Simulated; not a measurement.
# BH₃ (triplet): trial inputs and their diagnosis at distance B1–H3 = 1.307 Å

2 inputs are run for BH₃ (triplet) as typed; the log has to tell whether the result can be used and what must change.

Method: the settings change from run to run; program: unnamed code, Gaussian basis.

16 further runs of the same task are left out: 15 that didn't finish, 1 set aside as unsound or not needed.

## Step 1: The system

The geometry derives from a PBE0/def2-TZVP stationary point (not a proven minimum). One bond is set to the value named and the two fragments are kept rigid.

4 atoms, charge 0, spin multiplicity 3.

Atoms are counted from 1 here; the program's logs count them from 0.

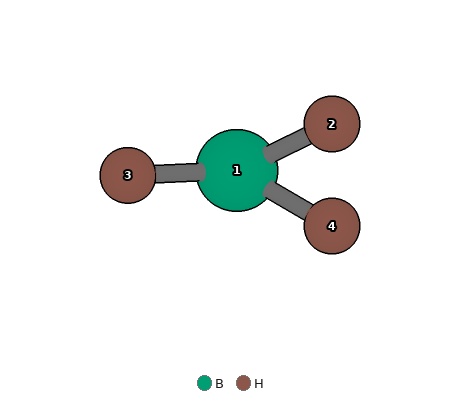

The geometry (boron teal, hydrogen brown); atoms are numbered from 1 in the order of the file.

Geometry (Å):

```xyz
4
BH3
B    -0.1203    0.0000    0.0821
H     0.3061    0.5391   -0.9988
H     0.6778   -0.0001    1.1172
H     0.3060   -0.5391   -0.9988
```

## Step 2: Try 1

File in.yaml:

```yaml
crystal:
  periodic: [false, false, false]
  atoms:
    - {symbol: B, position_ang: [-0.120252, 0.000009, 0.082093]}
    - {symbol: H, position_ang: [0.306058, 0.539088, -0.998846]}
    - {symbol: H, position_ang: [0.677770, -0.000053, 1.117182]}
    - {symbol: H, position_ang: [0.305975, -0.539133, -0.998847]}
basis:
  gaussian: {orbitals: cc-pVDZ}
correlation: {method: fic_mrcisd_q, electrons: outside_noble_gas, active_space: {window: {electrons: 4, orbitals: 4}}}
accuracy: high
magnetization: {spin_polarized: true, initial_magnetization: 2}
```

Started as:

```
> dft run in.yaml --threads 1 --pin off --events-out ev --progress --plain --max-ram 2393MiB
```

Log:

```text
Error: invalid value for `correlation.active_space`: it starts from restricted Hartree–Fock orbitals; set hamiltonian.xc: hf without magnetization.spin_polarized
```

Wall time 0.03 s (1 thread of Arm Neoverse V2, shared host).

**Diagnosis.** The run was refused. An active space is asked on unrestricted orbitals. Cure: drop spin_polarized: true.

## Step 3: Try 2

File in.yaml:

```yaml
crystal:
  periodic: [false, false, false]
  atoms:
    - {symbol: B, position_ang: [-0.120252, 0.000009, 0.082093]}
    - {symbol: H, position_ang: [0.306058, 0.539088, -0.998846]}
    - {symbol: H, position_ang: [0.677770, -0.000053, 1.117182]}
    - {symbol: H, position_ang: [0.305975, -0.539133, -0.998847]}
basis:
  gaussian: {orbitals: STO-3G}
magnetization: {spin_polarized: false, initial_magnetization: 2}
correlation: {active_space: {window: {electrons: 4, orbitals: 4}, states: [{multiplicity: 3, irrep: 12, weights: [1]}]}}
```

Same command.

Log:

```text
Functional definition: HF
  name "HF"
  cite "Fock, Z. Phys. 61, 126 (1930) doi:10.1007/BF01340294"
  parent pbe
  exchange = exact_x
  correlation = 0
the irreps are read with x along [-0.000, -0.000, 1.000], y along [-1.000, 0.000, 0.000] and z along [-0.000, -1.000, -0.000] of the geometry given
108 factors; integrals over basis functions are off by at most 1.8e-8 eV
mean field evaluation 1: about -702.5405 eV, gradient 8.6e0 eV
mean field evaluation 2: about -702.5595 eV, gradient 8.6e0 eV
mean field evaluation 4: about -703.5441 eV, gradient 3.4e-1 eV
mean field evaluation 8: about -703.5449 eV, gradient 2.9e-4 eV
mean field -703.54494936 eV, -25.8548000091 hartree, gradient 1.0e-6 eV, S^2 2.000000; 0 other end points of the search recorded, 0 dependent functions left out
reference -703.54494936 eV, -25.8548000091 hartree; 5, 3 occupied and 3, 5 virtual orbitals, 108 factors
Error: the irrep 12 is not accepted for these orbitals, which take A', A'', or 1 to 2
```

Run time: 0.03 s. Hardware: 1 thread of Arm Neoverse V2, shared host.

What is wrong: The run stopped with an error. The symmetry label isn't in the molecule's group. Fix: name an irrep that the log lists.

## Step 4: Summary

```tsv
try	level	ended	cause	time
1	MRCISD+Q(4,4)/cc-pVDZ	refused	an active space is asked on unrestricted orbitals	0.03 s
2	CASSCF(4,4)/STO-3G	stopped by an error	the symmetry label isn't in the molecule's group	0.03 s
```

1 refused, 1 stopped by an error.
